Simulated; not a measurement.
# TiNb: energy against the total moment, part 4 of 4

Does TiNb want a moment, and how stiff is it? The total moment is held at a row of values. Methods of the runs shown: PAW.

DFT LDA; a Materials Project cell. The steps go on from the part before.

**10. Total moment held at 2.4 μB, PAW**

File input.yaml:

```yaml
crystal:
  lattice:
    - [1.64100443, -2.31804545, 0.0]
    - [1.64100443, 2.31804545, 0.0]
    - [0.0, 0.0, 4.64594597]
  atoms:
    - { symbol: Ti, position: [0.5, 0.5, 0.5], spin: 1.2 }
    - { symbol: Nb, position: [0.0, 0.0, 0.0], spin: 1.2 }
magnetization:
  spin_polarized: true
  initial_magnetization: 2.4
  spin_locking: { lock_magnetization: hard }
kpoints:
  mp_grid: { grid: [11, 11, 6] }
scf:
  occupations: { method: fermi_dirac, width: 0.05 }
  lower_state_search: "off"
hamiltonian:
  xc: lda
  pseudopotentials: { kind: paw }
output:
  forces: true
  stress: true
  eigenvalues: true
```

Launch:

```sh
> dft run input.yaml --threads 1 --pin off --max-ram 3072MiB --backend cpu --events-out ev --progress --plain --runs-dir out
```

The program printed:

```text
Warning: output.stress: scf.convergence.dr2_threshold = 1e-7 eV (the SCF's general default) is looser than the 2e-10 eV advised for a printed stress (1e-10 eV for each atom of the cell: 2). What an SCF threshold leaves in a stress goes as its square root, and in the free energy as the threshold itself, and one threshold admits the most on a small cell: of the crystals measured, under no hybrid functional and no lock of the moments, on runs that ended without the residual-converged pass, on stresses that held no estimate of that error, the worst erred by over 100 MPa in a component at 1e-7 eV an atom and by under 5 at 1e-10. Set scf.convergence.dr2_threshold to 2e-10 eV or tighter. The threshold is an SCF's pass mark: one that does not reach it within its budget of iterations ends unconverged, or closes short of it on a stop that the run arms, and scf.convergence.dr2_threshold's page says what that costs each kind of run
Engine: dft
Pseudopotentials: kind: paw
Pseudopotential: Ti, paw, valence charge 12, recommended cutoff 420 eV (normal)
Pseudopotential: Nb, paw, valence charge 13, recommended cutoff 420 eV (normal)
Functional definition: SPW92
  exchange = slater_x
  correlation = pw_c
Crystal: 2 atoms, lattice volume = 35.346 Å³
Basis set: ecut = 420 eV, 709 PW (Γ)
Bands: 18, of which v1, the nominal top of the filled ones, is band 13 counted from 1 (12 counted from 0)
Symmetry: 8 space group operations
Space group: Cmmm (ITA 65), of the structure as read, at distance tolerance 3.3e-5 Å
Magnetic group: BNS 65.481 (UNI 579), of the structure as read, at distance tolerance 3.3e-5 Å
k-points: 144 of 726
Non-local potential: Ti, projectors of the file, l = 0: 3, l = 1: 2, l = 2: 3, l = 3: 1
Non-local potential: Nb, projectors of the file, l = 0: 3, l = 1: 2, l = 2: 2, l = 3: 1
PAW form: soft (Blöchl's): semilocal exchange-correlation on the pseudo side does not see the compensation charge
PAW frozen core: Ti, regenerated for the run's functional, and the local potential with it (the file was generated under x = pbe(κ = 0.804, μ = 0.2195149727645171), c = pbe(β = 0.06672455060314922))
PAW frozen core: Nb, regenerated for the run's functional, and the local potential with it (the file was generated under x = pbe(κ = 0.804, μ = 0.2195149727645171), c = pbe(β = 0.06672455060314922))
PAW one-centre angular grid: Ti, 590 points (default); XC on 64 Gauss nodes
PAW one-centre angular grid: Nb, 590 points (default); XC on 64 Gauss nodes
Initial density: superposition of atomic densities (chi_scale 0.1, normalization cell)
Starting moments: Σ|m| = 2.4 μB on 2 of 2 sites
Initial wavefunctions: pseudopotential atomic-orbital guess
Functional: x = slater, c = lda
SCF iter   1: F=—  HF=-6893.466512 eV  |F-HF|=—  |Δ(HF+E_count)|=         —  Δρ=6.96e-2 (↑6.96e-2 ↓3.63e-2)  dr2=7.67e0  dr2_m=3.34e-1  M=2.400 μB ∫|m|=2.400 μB  β_m=0.30  ethr=3.10e-3  ⟨swp⟩=5.2  Hψ=21109  notcnv=0
preconditioner: auto → none  [metal: Δε(μ)=0.018 eV  Ē_g=4.246 eV  σ=0.050 eV  W_gap=0.09  n_scr=6 (ndim 8)  ℏωp=18.7 eV  f_vac=0.000  D(μ)=2.41/eV (n_scr^D=22)  sad-step TF]
SCF iter   2: F=—  HF=-6892.712895 eV  |F-HF|=—  |Δ(HF+E_count)|=   7.54e-1  Δρ=4.68e-2 (↑4.68e-2 ↓1.71e-2)  dr2=1.31e0  dr2_m=1.88e-1  M=2.400 μB ∫|m|=2.400 μB  β_m=0.41  ethr=3.10e-3  ⟨swp⟩=2.1  Hψ=9286  notcnv=0  defer=85
SCF iter   3: F=—  HF=-6892.638803 eV  |F-HF|=—  |Δ(HF+E_count)|=   7.41e-2  Δρ=3.36e-2 (↑3.36e-2 ↓2.55e-2)  dr2=2.94e0  dr2_m=3.62e-2  M=2.400 μB ∫|m|=2.400 μB  β_m=0.34  ethr=3.10e-3  ⟨swp⟩=2.5  Hψ=10386  notcnv=0  defer=84
SCF iter   4: F=—  HF=-6892.400460 eV  |F-HF|=—  |Δ(HF+E_count)|=   2.38e-1  Δρ=8.23e-3 (↑5.32e-3 ↓8.23e-3)  dr2=5.75e-2  dr2_m=5.38e-3  M=2.400 μB ∫|m|=2.400 μB  β_m=0.60  ethr=3.10e-3  ⟨swp⟩=2.2  Hψ=8945  notcnv=0  defer=76
SCF iter   5: F=—  HF=-6892.410244 eV  |F-HF|=—  |Δ(HF+E_count)|=   9.78e-3  Δρ=5.43e-3 (↑5.43e-3 ↓2.67e-3)  dr2=4.07e-2  dr2_m=1.23e-3  M=2.400 μB ∫|m|=2.400 μB  β_m=0.50  ethr=2.30e-4  ⟨swp⟩=2.4  Hψ=9289  notcnv=0  defer=80
SCF iter   6: F=—  HF=-6892.406259 eV  |F-HF|=—  |Δ(HF+E_count)|=   3.98e-3  Δρ=2.68e-3 (↑2.68e-3 ↓1.17e-3)  dr2=1.03e-2  dr2_m=3.71e-4  M=2.400 μB ∫|m|=2.400 μB  β_m=0.60  ethr=1.63e-4  ⟨swp⟩=2.0  Hψ=6374  notcnv=0  defer=80
SCF iter   7: F=—  HF=-6892.405329 eV  |F-HF|=—  |Δ(HF+E_count)|=   9.29e-4  Δρ=5.93e-4 (↑5.93e-4 ↓3.68e-4)  dr2=1.13e-4  dr2_m=5.72e-5  M=2.400 μB ∫|m|=2.400 μB  β_m=0.67  ethr=4.12e-5  ⟨swp⟩=1.6  Hψ=5454  notcnv=0  defer=80
SCF iter   8: F=—  HF=-6892.405373 eV  |F-HF|=—  |Δ(HF+E_count)|=   4.36e-5  Δρ=1.90e-4 (↑1.90e-4 ↓9.11e-5)  dr2=1.40e-5  dr2_m=5.94e-6  M=2.400 μB ∫|m|=2.400 μB  β_m=0.72  ethr=4.52e-7  ⟨swp⟩=2.1  Hψ=7125  notcnv=0  defer=82
SCF iter   9: F=—  HF=-6892.405377 eV  |F-HF|=—  |Δ(HF+E_count)|=   3.73e-6  Δρ=6.46e-5 (↑6.46e-5 ↓9.94e-6)  dr2=3.70e-6  dr2_m=3.13e-7  M=2.400 μB ∫|m|=2.400 μB  β_m=0.79  ethr=5.60e-8  ⟨swp⟩=1.7  Hψ=5745  notcnv=0  defer=81
iter 10 did not close the SCF: its close was put off for a magnetic moment that had not settled (scf_convergence_deferred on its scf_iter line)
SCF iter  10: F=-6892.405376 eV  HF=-6892.405376 eV  |F-HF|=3.69e-8  |Δ(HF+E_count)|=   1.78e-7  Δρ=8.15e-6 (↑6.12e-6 ↓8.15e-6)  dr2=5.55e-8  dr2_m=9.48e-9  M=2.400 μB ∫|m|=2.400 μB  β_m=0.88  ethr=4.00e-10  ⟨swp⟩=4.3  Hψ=18399  notcnv=0
SCF iter  11: F=-6892.405376 eV  HF=-6892.405376 eV  |F-HF|=1.00e-8  |Δ(HF+E_count)|=   8.81e-9  Δρ=3.05e-6 (↑3.05e-6 ↓1.52e-6)  dr2=1.13e-8  dr2_m=7.30e-10  M=2.400 μB ∫|m|=2.400 μB  ethr=2.22e-10  ⟨swp⟩=2.0  Hψ=14989  notcnv=0
SCF 1 converged in 11 iterations: F = -6892.405376 eV  dr2 = 1.13e-8
SCF converged after 11 iterations
Stability checked in part: among states of this total moment the steps that led to this state did not find it unstable. No probe was made; neither looks for a lower state of another moment (fixed_total_moment; see scf.lower_state_search)
Magnetization: 2.4000 μB (13.7000 up, 11.3000 down)
Absolute magnetization: 2.4000 μB (∫|ρ↑−ρ↓|, with the PAW one-centre terms)
Spin contamination: 0.0038 ħ² per cell (⟨S²⟩ above its minimum at these occupations)
Per-site moments (μB) at R_I (Å): [(1.1480789731051133, 1.1715457697242924), (0.5421708751581105, 1.1715457697242924)]
Free energy (F): -6892.405376 eV
Harris-Foulkes:  -6892.405376 eV  (|F-HF|=1.00e-8)
Internal energy: -6892.389403 eV  (E = F + TS)
E sigma→0 (E₀):  -6892.397390 eV
Entropy (-TS):   -0.015973 eV (-7.986 meV/atom)
Fermi energy:    15.361973 (↑ 15.785133, ↓ 14.938813) eV
--- Per-component energies (eV) ---
  E_band       = -227.261697
  E_kinetic    = 668.715543
  E_local      = -1518.334622  (includes V_loc(G=0)·N_el)
  E_nonlocal   = 137.627053
  E_hartree    = 551.341780
  E_xc         = -271.118528
  E_vxc        = -334.351539  (∫ρ·V_xc dr)
  E_paw        = -3964.758383  (= ΣΔE_a)
  E_vpaw       = -283.602421  (= ΣTr[D̂ρ^β])
  E_aug_tail   = 0.000112  (compensation charges beyond the density's cutoff)
  E_ewald      = -2496.614003
  E_core_change = 0.751645  (= ΣΔE_core)
  E_smearing   = -0.015973  (= −TS)
  E_closure    = 0.000000  (closes the sum)
  Σ components = -6892.405376   (vs F -6892.405376, Δ=0.00e0)
--- Forces (eV/Å), atoms counted from 1 ---
  atom   1  Ti     0.00000000     0.00000000     0.00000000
  atom   2  Nb     0.00000000     0.00000000     0.00000000
  max |Σ_I F_I| component: 0.00e0 eV/Å
--- Stress (GPa, compression-positive) ---
       -4.172157       0.000000       0.000000
        0.000000      -7.867074       0.000000
        0.000000       0.000000      -4.115688
  P = ⅓ Tr σ = -5.3850 GPa (-53.850 kbar)
--- Band table (eV; the first three rows and the last of 288) ---
  k-point 0 ↑: bands = ["-40.8957", "-39.0756", "-17.5710", "-17.2489", "-17.1769", "-15.1846", "-14.7514", "-14.5075", "8.9530", "11.7237", "13.7236", "15.5842", "15.5931", "15.6027", "16.6165", "17.6669", "17.7295", "18.2510"]
  k-point 1 ↑: bands = ["-40.8947", "-39.0771", "-17.5482", "-17.2470", "-17.1769", "-15.2149", "-14.7544", "-14.5075", "9.2133", "11.7355", "13.8052", "15.4792", "15.5257", "15.8114", "16.0597", "17.5858", "17.7213", "18.1532"]
  k-point 2 ↑: bands = ["-40.8926", "-39.0799", "-17.5008", "-17.2431", "-17.1769", "-15.2773", "-14.7605", "-14.5074", "9.9271", "11.5822", "14.0140", "15.0100", "15.1885", "15.5087", "16.4375", "17.3816", "17.7063", "17.9459"]
  k-point 143 ↓: bands = ["-39.8433", "-38.5293", "-16.7432", "-16.5473", "-16.4562", "-15.3706", "-14.8837", "-14.6825", "12.6176", "13.4614", "14.3590", "14.8969", "16.3558", "17.0379", "17.4279", "17.5349", "19.8848", "21.2712"]
```

Run time: 13 s. Hardware: 1 thread of Arm Neoverse V1, shared host; peak memory 0.41 GiB.

In short: total moment 2.40 μB; site moments Ti1 1.15, Nb2 0.54 μB; pressure -5.38 GPa; no gap.

**11. Field of 500 T on the spins, PAW**

File input.yaml:

```yaml
crystal:
  lattice:
    - [1.64100443, -2.31804545, 0.0]
    - [1.64100443, 2.31804545, 0.0]
    - [0.0, 0.0, 4.64594597]
  atoms:
    - { symbol: Ti, position: [0.5, 0.5, 0.5], spin: 0.05 }
    - { symbol: Nb, position: [0.0, 0.0, 0.0], spin: 0.05 }
magnetization:
  spin_polarized: true
  magnetic_field: 500
kpoints:
  mp_grid: { grid: [11, 11, 6] }
scf:
  occupations: { method: fermi_dirac, width: 0.05 }
  convergence: { dr2_threshold: 1.0e-10 }
  lower_state_search: "off"
hamiltonian:
  xc: lda
  pseudopotentials: { kind: paw }
output:
  forces: true
  stress: true
  eigenvalues: true
```

Launch:

```sh
> dft run input.yaml --threads 1 --pin off --max-ram 3072MiB --backend cpu --events-out ev --progress --plain --runs-dir out
```

The program printed, shortened:

```text
[...]
[... 4 set-up lines as earlier in the session ...]
[...]
Crystal: 2 atoms, lattice volume = 35.346 Å³
Basis set: ecut = 420 eV, 709 PW (Γ)
Bands: 17, of which v1, the nominal top of the filled ones, is band 13 counted from 1 (12 counted from 0)
[...]
--- Stress (GPa, compression-positive) ---
      -10.055428       0.000000       0.000000
        0.000000      -9.222983       0.000000
        0.000000       0.000000      -9.768701
  P = ⅓ Tr σ = -9.6824 GPa (-96.824 kbar)
--- Band table (eV; the first three rows and the last of 288) ---
  k-point 0 ↑: bands = ["-40.7624", "-38.9196", "-17.4092", "-17.1223", "-17.0283", "-15.0005", "-14.5752", "-14.3594", "9.2386", "11.9758", "13.9592", "15.8310", "15.8360", "15.8459", "16.8960", "17.8080", "17.8818"]
[...]
```

Run time: 17 s. Hardware: 1 thread of Arm Neoverse V1, shared host; peak memory 0.41 GiB.

Read from it: total moment 0.31 μB; site moments Ti1 0.15, Nb2 0.07 μB; pressure -9.68 GPa; no gap.

**12. Field of 1000 T on the spins, PAW**

Edit input.yaml of step 11 so:

```diff
@@ -10,3 +10,3 @@
   spin_polarized: true
-  magnetic_field: 500
+  magnetic_field: 1000
 kpoints:
```

Launch:

```sh
> dft run input.yaml --threads 1 --pin off --max-ram 3072MiB --backend cpu --events-out ev --progress --plain --runs-dir out
```

The program printed, shortened:

```text
[...]
[... 4 set-up lines as earlier in the session ...]
[...]
Crystal: 2 atoms, lattice volume = 35.346 Å³
Basis set: ecut = 420 eV, 709 PW (Γ)
Bands: 17, of which v1, the nominal top of the filled ones, is band 13 counted from 1 (12 counted from 0)
[...]
--- Stress (GPa, compression-positive) ---
       -9.703026       0.000000       0.000000
        0.000000      -9.404018       0.000000
        0.000000       0.000000      -9.734651
  P = ⅓ Tr σ = -9.6139 GPa (-96.139 kbar)
--- Band table (eV; the first three rows and the last of 288) ---
  k-point 0 ↑: bands = ["-40.8234", "-38.9662", "-17.4718", "-17.1812", "-17.0915", "-15.0513", "-14.6227", "-14.4055", "9.1732", "11.9147", "13.9015", "15.7656", "15.7717", "15.7796", "16.8313", "17.7504", "17.8219"]
[...]
```

Run time: 20 s. Hardware: 1 thread of Arm Neoverse V1, shared host; peak memory 0.41 GiB.

In short: total moment 0.54 μB; site moments Ti1 0.27, Nb2 0.11 μB; pressure -9.61 GPa; no gap.

**13. Side by side**

The reference is each method's run without spin polarisation. Energies of runs in a field hold the field's term.

| run | method | energy from the method's reference (meV/atom) | total moment (μB) | largest site moment (μB) | cycles | time |
| --- | --- | --- | --- | --- | --- | --- |
| free moments from the typed start | PAW | 0.0 | 0.00 | 0.00 | 20 | 26 s |
| no spin polarisation | PAW | 0.0 | – | – | 6 | 5.5 s |
| total moment held at 0 μB | PAW | 0.0 | 0.00 | 0.00 | 9 | 7.3 s |
| total moment held at 0.1 μB | PAW | 0.2 | 0.10 | 0.05 | 12 | 19 s |
| total moment held at 0.3 μB | PAW | 2.0 | 0.30 | 0.15 | 12 | 14 s |
| total moment held at 0.6 μB | PAW | 8.9 | 0.60 | 0.30 | 12 | 16 s |
| total moment held at 1 μB | PAW | 27.9 | 1.00 | 0.51 | 12 | 18 s |
| total moment held at 1.6 μB | PAW | 75.2 | 1.60 | 0.81 | 12 | 19 s |
| total moment held at 2.4 μB | PAW | 187.8 | 2.40 | 1.15 | 11 | 13 s |
| field of 500 T on the spins | PAW | -2.3 | 0.31 | 0.15 | 15 | 17 s |
| field of 1000 T on the spins | PAW | -8.6 | 0.54 | 0.27 | 18 | 20 s |

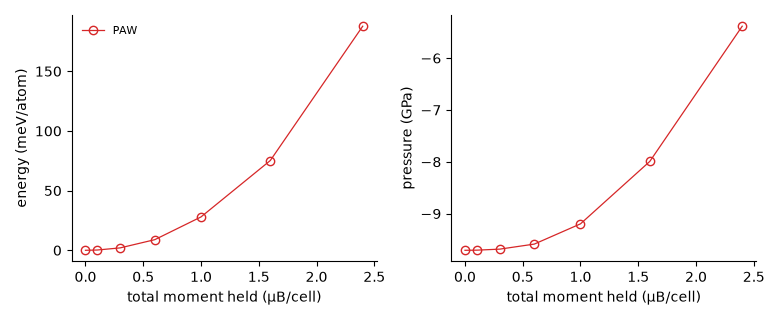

Energy and pressure against the moment held.

**14. Outcome**

This closing draws on all 4 parts.

```
               quantity          value
      free moment (PAW)   0.00 μB/cell
gain by magnetism (PAW)   0.0 meV/atom
  moment in 500 T (PAW)  0.310 μB/cell
```

What this shows: By PAW the moments die away or gain nothing: the crystal is non-magnetic at this level. Among the values held (PAW) the energy is lowest at 0.00 μB (+0.0 meV/atom) and highest at 2.40 μB (+187.8). A field of 500 T moves the moment from 0.000 to 0.310 μB a cell, 0.62 μB per 1000 T if taken as linear, which it needn't be. Spin fluctuations and temperature are left out. Other magnetic orders may lie lower; this is the state that the run reached. The k mesh (11×11×6) wasn't tested for convergence.
